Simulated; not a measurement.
## Run report: H$_{2}$O, geometry relaxation

- system: H$_{2}$O
- method: RKS PBE0-D4/def2-TZVP

Figures and captions count atoms from 1; the log counts them from 0 in places.

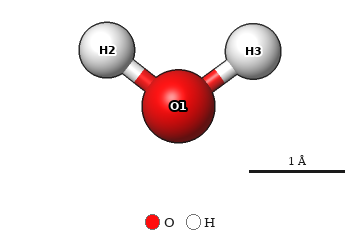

Figure 1. The input geometry (ball-and-stick view, seen on its broad side; atoms are numbered from 1 in the order of the input). Bond lengths as drawn: H–O 0.96 to 0.98 Å.

Input:
```yaml
crystal:
  periodic: [false, false, false]
  atoms:
    - {symbol: O, position_ang: [-0.451255, -0.065472, -2.216798]}
    - {symbol: H, position_ang: [0.170635, -0.200339, -2.933226]}
    - {symbol: H, position_ang: [0.083968, -0.085955, -1.397922]}
basis:
  gaussian: {orbitals: def2-TZVP}
hamiltonian: {xc: pbe0, dispersion: d4}
relax: {f_tol: 0.005, max_steps: 200}
```

Command:
```bash
dft run in.yaml --threads 4 --pin off --events-out ev --progress --plain --max-ram 9574MiB
```

The program's output:
```
Functional definition: PBE0
  name "PBE0"
  cite "Adamo & Barone, J. Chem. Phys. 110, 6158 (1999) doi:10.1063/1.478522"
  cite "Perdew, Burke & Ernzerhof, Phys. Rev. Lett. 77, 3865 (1996) doi:10.1103/PhysRevLett.77.3865"
  parent pbe
  parameter a = 0.25
  parameter kappa = 0.804
  parameter beta = 0.06672455060314922
  exchange = (1 - a)*pbe_x(kappa = kappa, mu = beta*pi^2/3) + a*exact_x
  correlation = pbe_c(beta = beta)
239 factors; their error is unknown
mean field evaluation 1: about -2074.4244 eV, gradient 5.0e1 eV
mean field evaluation 2: about -2069.4911 eV, gradient 7.3e1 eV
mean field evaluation 4: about -2078.3200 eV, gradient 1.7e-1 eV
mean field evaluation 8: about -2078.3234 eV, gradient 2.5e-1 eV
mean field -2078.32348197 eV, -76.3769792240 hartree, gradient 3.7e-5 eV, S^2 0.000000; 0 other end points of the search recorded, 0 dependent functions left out
the calculation of the forces begins
reference -2078.32349616 eV, -76.3769797456 hartree; 5, 5 occupied and 38, 38 virtual orbitals, 239 factors
relax step   1: F+E_penalty+E_count = -2078.32776128 eV  Δ(F+E_penalty+E_count) = +0.000e0 eV  max|allowed force component| = 8.467e-1 eV/Å  Δτ_max = 0.0000 Å  (23 SCF iters, accepted)
these checks for a lower state are left out or cut short: starts, cluster_reference, orbital_swaps, neighbouring_geometries, increment
239 factors; their error is unknown
mean field evaluation 16: about -2078.3274 eV, gradient 1.0e0 eV
mean field -2078.33260417 eV, -76.3773144587 hartree, gradient 1.2e-5 eV, S^2 0.000000; 0 other end points of the search recorded, 0 dependent functions left out
the calculation of the forces begins
reference -2078.33261821 eV, -76.3773149750 hartree; 5, 5 occupied and 38, 38 virtual orbitals, 239 factors
relax step   2: F+E_penalty+E_count = -2078.33686522 eV  Δ(F+E_penalty+E_count) = -9.104e-3 eV  max|allowed force component| = 1.934e-1 eV/Å  Δτ_max = 0.0106 Å  (28 SCF iters, accepted)
these checks for a lower state are left out or cut short: starts, cluster_reference, orbital_swaps, neighbouring_geometries, increment
239 factors; their error is unknown
mean field -2078.33307620 eV, -76.3773318057 hartree, gradient 1.2e-5 eV, S^2 0.000000; 0 other end points of the search recorded, 0 dependent functions left out
the calculation of the forces begins
reference -2078.33309021 eV, -76.3773323203 hartree; 5, 5 occupied and 38, 38 virtual orbitals, 239 factors
relax step   3: F+E_penalty+E_count = -2078.33733180 eV  Δ(F+E_penalty+E_count) = -4.666e-4 eV  max|allowed force component| = 7.742e-3 eV/Å  Δτ_max = 0.0030 Å  (27 SCF iters, accepted)
these checks for a lower state are left out or cut short: starts, cluster_reference, orbital_swaps, neighbouring_geometries, increment
239 factors; their error is unknown
mean field evaluation 32: about -2078.3296 eV, gradient 2.5e-1 eV
mean field -2078.33307668 eV, -76.3773318231 hartree, gradient 1.2e-5 eV, S^2 0.000000; 0 other end points of the search recorded, 0 dependent functions left out
the calculation of the forces begins
reference -2078.33309068 eV, -76.3773323378 hartree; 5, 5 occupied and 38, 38 virtual orbitals, 239 factors
relax step   4: F+E_penalty+E_count = -2078.33733249 eV  Δ(F+E_penalty+E_count) = -6.856e-7 eV  max|allowed force component| = 1.862e-3 eV/Å  Δτ_max = 0.0002 Å  (26 SCF iters, accepted)
```

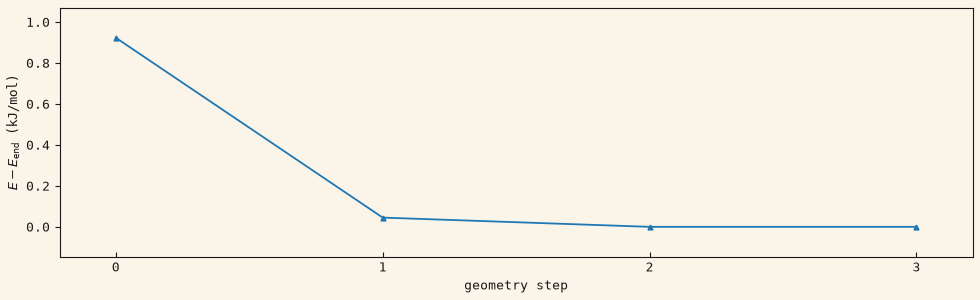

Figure 2. Progress of the relaxation, step by step (the first geometry is step 0 here and step 1 in the log). The energy falls by 0.92 kJ/mol in 3 geometry steps. The largest force component goes from 0.85 to 0.0019 eV/Å. The atom that moves furthest after the best rigid fit is H3 (0.013 Å). Largest moves by element: H 0.013 Å, O 0.007 Å. Among the contacts that change: O1–H3 0.978 → 0.960 Å. (Atoms are counted from 1 in the order of the input.)

```
239 factors; their error is unknown
mean field -2078.33307668 eV, -76.3773318231 hartree, gradient 1.2e-5 eV, S^2 0.000000; 1 other end points of the search recorded, 0 dependent functions left out
the calculation of the forces begins
reference -2078.33309068 eV, -76.3773323378 hartree; 5, 5 occupied and 38, 38 virtual orbitals, 239 factors
Total energy: -2078.33734649 eV, -76.3774887360 hartree
Atom 0 at    -0.450266    -0.065134    -2.209646 Å, force    -0.000103     0.000119     0.001572 eV/Å
Atom 1 at     0.172274    -0.200172    -2.927273 Å, force     0.000588    -0.000063     0.000290 eV/Å
Atom 2 at     0.081340    -0.086459    -1.411028 Å, force    -0.000485    -0.000056    -0.001862 eV/Å
Dipole moment:     0.425575    -0.057657     0.029859 e Å
```

Trajectory as extended XYZ (Å, eV, eV/Å), 4 frames, from step=1 to step=4:
```
3
Properties=species:S:1:pos:R:3:forces:R:3 step=1 energy=-2078.32776
O    -0.4513   -0.0655   -2.2168    0.3767   0.0036   0.8467
H     0.1706   -0.2003   -2.9332    0.0948  -0.0139  -0.0090
H     0.0840   -0.0860   -1.3979   -0.4714   0.0103  -0.8377
3
Properties=species:S:1:pos:R:3:forces:R:3 step=2 energy=-2078.33687
O    -0.4506   -0.0652   -2.2112    0.0895   0.0003   0.1934
H     0.1719   -0.2002   -2.9285    0.0207  -0.0031  -0.0033
H     0.0820   -0.0864   -1.4083   -0.1102   0.0028  -0.1902
3
Properties=species:S:1:pos:R:3:forces:R:3 step=3 energy=-2078.33733
O    -0.4503   -0.0651   -2.2096   -0.0039   0.0001  -0.0073
H     0.1723   -0.2002   -2.9272   -0.0005   0.0000  -0.0004
H     0.0813   -0.0865   -1.4112    0.0044  -0.0001   0.0077
3
Properties=species:S:1:pos:R:3:forces:R:3 step=4 energy=-2078.33733
O    -0.4503   -0.0651   -2.2096   -0.0001   0.0001   0.0016
H     0.1723   -0.2002   -2.9273    0.0006  -0.0001   0.0003
H     0.0813   -0.0865   -1.4110   -0.0005  -0.0001  -0.0019
```

Summary:

| quantity | value |
| --- | --- |
| outcome | converged |
| total energy | −2078.3373 eV |
| mean-field energy | −2078.3331 eV |
| dispersion energy | −0.0043 eV |
| SCF solution under orbital rotations | stable |
| largest force (length of the vector) at the end | 0.002 eV/Å |
| dipole moment | 2.07 D |
| hardware | 4 threads of Intel Xeon, 31 GiB of memory available, shared host |
| peak memory | 0.45 GiB |

Timing: the PBE0-D4/def2-TZVP relaxation behind this (3 atoms in its input) needed 0.4 s on 4 threads of Intel Xeon 6975P-C. The machine was shared with other jobs. The program was a development build.
